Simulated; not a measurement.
# C₂H₄AlBr: a spread of methods and bases, part 2 of 2

Gaussian basis; the settings change from run to run. The steps go on from the part before.

**7. SPW92/cc-pVTZ-DK**

Options: charge +1, multiplicity 2, coordinates scaled by 1.25.

Input file in.yaml:

```yaml
crystal:
  periodic: [false, false, false]
  atoms:
    - {symbol: Br, position_ang: [-0.975555, -0.836905, 4.115110]}
    - {symbol: Al, position_ang: [-0.335065, -0.301616, 1.448358]}
    - {symbol: C, position_ang: [0.606961, 0.962391, -0.309577]}
    - {symbol: C, position_ang: [-0.299067, -0.746904, -0.870225]}
    - {symbol: H, position_ang: [1.945020, 0.990281, -0.556334]}
    - {symbol: H, position_ang: [0.022893, 2.089768, -0.799325]}
    - {symbol: H, position_ang: [-1.386680, -0.565059, -1.667779]}
    - {symbol: H, position_ang: [0.536742, -1.663456, -1.429976]}
basis:
  gaussian: {orbitals: cc-pVTZ-DK}
total_charge: 1
magnetization: {spin_polarized: true, initial_magnetization: 1}
hamiltonian: {xc: {name: SPW92}}
```

Started as:

```bash
$ dft run in.yaml --threads 2 --pin off --events-out ev --progress --plain --max-ram 4352MiB
```

Log:

```text
Functional definition: SPW92
  name "SPW92"
  cite "Dirac, Proc. Camb. Phil. Soc. 26, 376 (1930) doi:10.1017/S0305004100016108"
  cite "Slater, Phys. Rev. 81, 385 (1951) doi:10.1103/PhysRev.81.385"
  cite "Perdew & Wang, Phys. Rev. B 45, 13244 (1992) doi:10.1103/PhysRevB.45.13244"
  exchange = slater_x
  correlation = pw_c
1217 factors; their error is unknown
mean field evaluation 1: about -79476.5003 eV, gradient 6.5e1 eV
mean field evaluation 2: about -79219.2762 eV, gradient 1.4e2 eV
mean field evaluation 4: about -79486.5109 eV, gradient 4.4e1 eV
mean field evaluation 8: about -79504.7711 eV, gradient 5.1e0 eV
mean field evaluation 16: about -79505.0141 eV, gradient 2.1e-1 eV
mean field evaluation 32: about -79505.0142 eV, gradient 2.5e-5 eV
mean field evaluation 64: about -79501.4186 eV, gradient 5.1e0 eV
mean field evaluation 96: about -79503.2559 eV, gradient 1.3e-1 eV
mean field -79505.01421768 eV, -2921.7553820655 hartree, gradient 2.5e-5 eV, S^2 0.761715; 6 other end points of the search recorded, 0 dependent functions left out
reference -79505.01425764 eV, -2921.7553835342 hartree; 32, 31 occupied and 161, 162 virtual orbitals, 1217 factors
Total energy: -79505.01425764 eV, -2921.7553835342 hartree
Relativity: scalar
```

Run time: 10 s. Hardware: 2 threads of Arm Neoverse V1, shared host; peak memory 0.49 GiB.

⟨S²⟩ 0.762.

**8. CAM-B3LYP/ANO-RCC-VTZP**

Set apart from the defaults: D3(BJ) with three-body dispersion.

Input file in.yaml:

```yaml
crystal:
  periodic: [false, false, false]
  atoms:
    - {symbol: Br, position_ang: [-0.780444, -0.669524, 3.292088]}
    - {symbol: Al, position_ang: [-0.268052, -0.241293, 1.158687]}
    - {symbol: C, position_ang: [0.485569, 0.769913, -0.247662]}
    - {symbol: C, position_ang: [-0.239253, -0.597523, -0.696180]}
    - {symbol: H, position_ang: [1.556016, 0.792225, -0.445067]}
    - {symbol: H, position_ang: [0.018314, 1.671815, -0.639460]}
    - {symbol: H, position_ang: [-1.109344, -0.452047, -1.334224]}
    - {symbol: H, position_ang: [0.429393, -1.330765, -1.143981]}
basis:
  gaussian: {orbitals: ANO-RCC-VTZP}
hamiltonian: {xc: {name: CAM-B3LYP}, dispersion: d3bjatm}
output: {forces: true}
```

The command is unchanged.

Log:

```text
Functional definition: CAM-B3LYP
  name "CAM-B3LYP"
  cite "Yanai, Tew & Handy, Chem. Phys. Lett. 393, 51 (2004) doi:10.1016/j.cplett.2004.06.011"
  cite "Iikura, Tsuneda, Yanai & Hirao, J. Chem. Phys. 115, 3540 (2001) doi:10.1063/1.1383587"
  cite "Becke, Phys. Rev. A 38, 3098 (1988) doi:10.1103/PhysRevA.38.3098"
  cite "Lee, Yang & Parr, Phys. Rev. B 37, 785 (1988) doi:10.1103/PhysRevB.37.785"
  cite "Vosko, Wilk & Nusair, Can. J. Phys. 58, 1200 (1980) doi:10.1139/p80-159"
  parameter alpha = 0.19
  parameter beta = 0.46
  parameter omega = 0.33/bohr
  parameter ac = 0.81
  # Exact exchange under (alpha + beta erf(omega r))/r, Becke's under what is left of 1/r.
  exchange = (1 - alpha - beta)*b88_x + beta*b88_x_sr(omega) + alpha*exact_x + beta*exact_x_lr(omega)
  correlation = (1 - ac)*vwn5_c + ac*lyp_c
1498 factors; their error is unknown
417 factors; integrals over basis functions are off by at most 1.6e-5 eV
mean field evaluation 1: about -79665.2689 eV, gradient 5.9e1 eV
mean field evaluation 2: about -79659.2912 eV, gradient 7.3e1 eV
mean field evaluation 4: about -79673.8076 eV, gradient 2.3e0 eV
mean field evaluation 8: about -79673.8149 eV, gradient 4.5e-2 eV
mean field evaluation 16: about -79673.9158 eV, gradient 3.7e-5 eV
mean field -79673.91576880 eV, -2927.9623995835 hartree, gradient 3.7e-5 eV, S^2 0.000000; 0 other end points of the search recorded, 0 dependent functions left out
the calculation of the forces begins
reference -79673.91591640 eV, -2927.9624050079 hartree; 32, 32 occupied and 161, 161 virtual orbitals, 1498 factors
Total energy: -79674.05403859 eV, -2927.9674809046 hartree
Relativity: scalar
Atom 0 at    -0.780444    -0.669524     3.292088 Å, force     0.028752     0.023884    -0.119164 eV/Å
Atom 1 at    -0.268052    -0.241293     1.158687 Å, force     0.019708     0.016736    -0.082644 eV/Å
Atom 2 at     0.485569     0.769913    -0.247662 Å, force     0.059032     0.115113     0.055773 eV/Å
Atom 3 at    -0.239253    -0.597523    -0.696180 Å, force    -0.067098    -0.121990    -0.022021 eV/Å
Atom 4 at     1.556016     0.792225    -0.445067 Å, force    -0.123366    -0.001219     0.015894 eV/Å
Atom 5 at     0.018314     1.671815    -0.639460 Å, force     0.056069    -0.104072     0.039205 eV/Å
Atom 6 at    -1.109344    -0.452047    -1.334224 Å, force     0.103455    -0.015446     0.067120 eV/Å
Atom 7 at     0.429393    -1.330765    -1.143981 Å, force    -0.076551     0.086995     0.045838 eV/Å
Dipole moment:     0.006653     0.005419    -0.027264 e Å
```

Wall time 19 s (2 threads of Arm Neoverse V1, shared host); peak memory 0.83 GiB.

Largest force 0.141 eV/Å, dipole 0.14 D.

**9. RPBE/aug-pcseg-2**

Set apart from the defaults: atoms shaken by 0.03 Å, D3(BJ) dispersion.

Input file in.yaml:

```yaml
crystal:
  periodic: [false, false, false]
  atoms:
    - {symbol: Br, position_ang: [-0.767328, -0.684305, 3.281846]}
    - {symbol: Al, position_ang: [-0.281657, -0.252155, 1.205693]}
    - {symbol: C, position_ang: [0.497500, 0.770574, -0.229577]}
    - {symbol: C, position_ang: [-0.208956, -0.590740, -0.652258]}
    - {symbol: H, position_ang: [1.544703, 0.768027, -0.498004]}
    - {symbol: H, position_ang: [-0.002970, 1.687922, -0.654361]}
    - {symbol: H, position_ang: [-1.054709, -0.424073, -1.358820]}
    - {symbol: H, position_ang: [0.481349, -1.331060, -1.109975]}
basis:
  gaussian: {orbitals: aug-pcseg-2}
hamiltonian: {xc: {name: RPBE}, dispersion: d3bj}
output: {forces: true}
```

Launched as before.

Log:

```text
Functional definition: RPBE
  name "RPBE"
  cite "Hammer, Hansen & Nørskov, Phys. Rev. B 59, 7413 (1999) doi:10.1103/PhysRevB.59.7413"
  cite "Perdew, Burke & Ernzerhof, Phys. Rev. Lett. 77, 3865 (1996) doi:10.1103/PhysRevLett.77.3865"
  parameter kappa = 0.804
  parameter beta = 0.06672455060314922
  exchange = rpbe_x(kappa = kappa, mu = beta*pi^2/3)
  correlation = pbe_c(beta = beta)
1388 factors; their error is unknown
mean field evaluation 1: about -78761.5397 eV, gradient 8.5e1 eV
mean field evaluation 2: about -78626.9695 eV, gradient 1.8e2 eV
mean field evaluation 4: about -78779.5159 eV, gradient 2.0e1 eV
mean field evaluation 8: about -78780.4090 eV, gradient 6.2e-2 eV
mean field evaluation 16: about -78780.3398 eV, gradient 6.0e-4 eV
mean field -78780.33979552 eV, -2895.1240882533 hartree, gradient 2.2e-5 eV, S^2 0.000000; 0 other end points of the search recorded, 0 dependent functions left out
the calculation of the forces begins
reference -78780.33986367 eV, -2895.1240907578 hartree; 32, 32 occupied and 261, 261 virtual orbitals, 1388 factors
Total energy: -78781.46892087 eV, -2895.1655828443 hartree
Atom 0 at    -0.767328    -0.684305     3.281846 Å, force    -0.286578    -0.238220     1.153373 eV/Å
Atom 1 at    -0.281657    -0.252155     1.205693 Å, force     0.488932     0.498407    -1.221991 eV/Å
Atom 2 at     0.497500     0.770574    -0.229577 Å, force    -0.550026     0.901618    -0.007669 eV/Å
Atom 3 at    -0.208956    -0.590740    -0.652258 Å, force    -0.600135    -0.630248    -1.173837 eV/Å
Atom 4 at     1.544703     0.768027    -0.498004 Å, force     0.501725     0.199897     0.108895 eV/Å
Atom 5 at    -0.002970     1.687922    -0.654361 Å, force     0.413367    -0.747846     0.425582 eV/Å
Atom 6 at    -1.054709    -0.424073    -1.358820 Å, force     0.301502    -0.244088     0.440763 eV/Å
Atom 7 at     0.481349    -1.331060    -1.109975 Å, force    -0.268785     0.260479     0.274884 eV/Å
Dipole moment:    -0.024415    -0.019956     0.020129 e Å
```

Wall time 8 s (2 threads of Arm Neoverse V1, shared host).

Largest force 1.461 eV/Å, dipole 0.18 D.

**10. r2SCANh/def2-TZVPP**

Options: charge +1, multiplicity 2, D3(BJ) dispersion.

Input file in.yaml:

```yaml
crystal:
  periodic: [false, false, false]
  atoms:
    - {symbol: Br, position_ang: [-0.780444, -0.669524, 3.292088]}
    - {symbol: Al, position_ang: [-0.268052, -0.241293, 1.158687]}
    - {symbol: C, position_ang: [0.485569, 0.769913, -0.247662]}
    - {symbol: C, position_ang: [-0.239253, -0.597523, -0.696180]}
    - {symbol: H, position_ang: [1.556016, 0.792225, -0.445067]}
    - {symbol: H, position_ang: [0.018314, 1.671815, -0.639460]}
    - {symbol: H, position_ang: [-1.109344, -0.452047, -1.334224]}
    - {symbol: H, position_ang: [0.429393, -1.330765, -1.143981]}
basis:
  gaussian: {orbitals: def2-TZVPP}
total_charge: 1
magnetization: {spin_polarized: true, initial_magnetization: 1}
hamiltonian: {xc: {name: r2SCANh}, dispersion: d3bj}
```

The command is unchanged.

Log:

```text
Warning: the engine holds no damping parameters fitted to this dispersion correction and functional, so the run takes those fitted to r2scanh beside the three-body term, which d3bj leaves out (hamiltonian.dispersion, under Limitations)
Functional definition: r2SCANh
  name "r2SCANh"
  cite "Bursch, Neugebauer, Ehlert & Grimme, J. Chem. Phys. 156, 134105 (2022) doi:10.1063/5.0086040"
  cite "Furness, Kaplan, Ning, Perdew & Sun, J. Phys. Chem. Lett. 11, 8208 (2020) doi:10.1021/acs.jpclett.0c02405"
  cite "Furness, Kaplan, Ning, Perdew & Sun, J. Phys. Chem. Lett. 11, 9248 (2020) doi:10.1021/acs.jpclett.0c03077"
  parent r2scan
  parameter a = 0.1
  parameter k0 = 0.174
  parameter k1 = 0.065
  parameter a1 = 4.9479
  exchange = (1 - a)*r2scan_x(k0 = k0, k1 = k1, a1 = a1) + a*exact_x
  correlation = r2scan_c
1256 factors; their error is unknown
mean field evaluation 1: about -78748.1217 eV, gradient 6.4e1 eV
mean field evaluation 2: about -78571.0036 eV, gradient 1.4e2 eV
mean field evaluation 4: about -78769.9044 eV, gradient 2.2e1 eV
mean field evaluation 8: about -78772.7730 eV, gradient 7.8e-1 eV
mean field evaluation 16: about -78772.9266 eV, gradient 3.1e-3 eV
mean field -78772.92655268 eV, -2894.8516566036 hartree, gradient 7.1e-5 eV, S^2 0.757227; 0 other end points of the search recorded, 0 dependent functions left out
reference -78772.92656552 eV, -2894.8516570757 hartree; 32, 31 occupied and 176, 177 virtual orbitals, 1256 factors
Total energy: -78772.97405263 eV, -2894.8534021944 hartree
```

It took 16 s on 2 threads of Arm Neoverse V1, shared host; peak memory 0.75 GiB.

⟨S²⟩ 0.757.

**11. The runs in one table**

```tsv
level	charge	multiplicity	geometry	functions	energy (eV)	time
B3LYP/def2-TZVPD	0	1	relaxed	210	-78785.375	20 s
BLYP/pcseg-2	0	3	relaxed	193	-78781.908	17 s
revPBE0/def2-SVP	1	2	relaxed	98	-78755.681	2.6 s
wB97X-V/aug-cc-pVTZ	0	1	relaxed	293	-78776.754	29 s
B3LYP/def2-mTZVPP	0	3	relaxed	116	-78781.136	11 s
SPW92/cc-pVTZ-DK	1	2	scaled	193	-79505.014	10 s
CAM-B3LYP/ANO-RCC-VTZP	0	1	relaxed	193	-79674.054	19 s
RPBE/aug-pcseg-2	0	1	shaken	293	-78781.469	8 s
r2SCANh/def2-TZVPP	1	2	relaxed	208	-78772.974	16 s
```

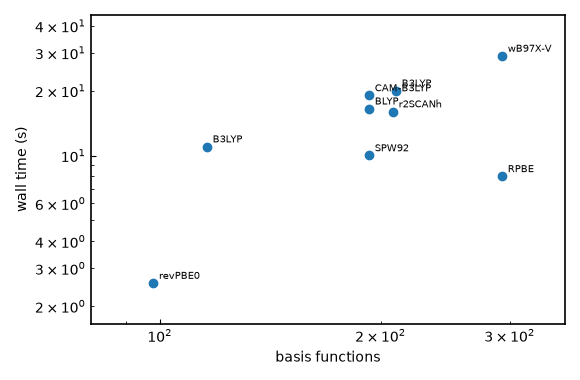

Wall time against the number of basis functions (shared host).

**12. Results**

This closing draws on all 2 parts.

```
                                         quantity                      value
                                             runs                          9
                                         quickest    revPBE0/def2-SVP, 2.6 s
                                          slowest  wB97X-V/aug-cc-pVTZ, 29 s
spread of total energies, same state and geometry                   897.3 eV
                  dipole, same state and geometry             0.13 to 0.14 D
```

Run time spans a factor of 11, from revPBE0/def2-SVP to wB97X-V/aug-cc-pVTZ. The jobs differ in tasks and options as well as level. The totals spread over 897 eV; they can't be compared across methods or bases. Some of these runs are scalar-relativistic and others not, which shifts the totals of all-electron atoms past neon by eV; core potentials, where a basis has them, take the core out of the total altogether. At the PBE0-D4/def2-TZVP geometry and in the same state, runs without warnings or point charges leave forces up to 0.15 eV/Å (wB97X-V/aug-cc-pVTZ), against 1.5 eV/Å where the atoms were moved.
